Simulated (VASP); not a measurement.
# TiO₂ seen along its three axes

Rutile (TiO₂) in the tetragonal space group P4₂/mnm, a = 4.593 Å and c = 2.942 Å. Cell and atoms were relaxed with PBEsol in VASP.

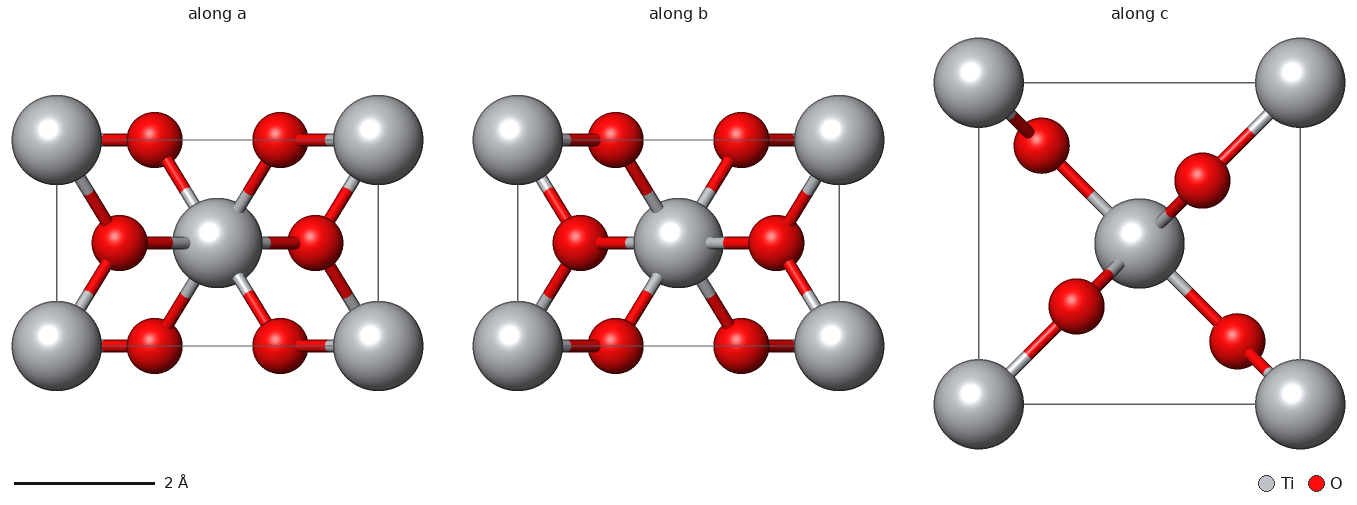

Down c the outline of the cell is a square, 4.59 Å on a side. The other two views show the cell's height c = 2.94 Å.

Atoms that lie behind one another merge in such a view: the 15 balls drawn show at 11 places down a, 11 places down b and 9 places down c.

Cost of the run (VASP, cell relaxation, PBEsol, TiO2, 6 atoms, k-mesh 6×6×8, cutoff 680 eV): 43 s of wall time on 16 MPI ranks of AMD EPYC 9R45 (Zen 5), shared host.
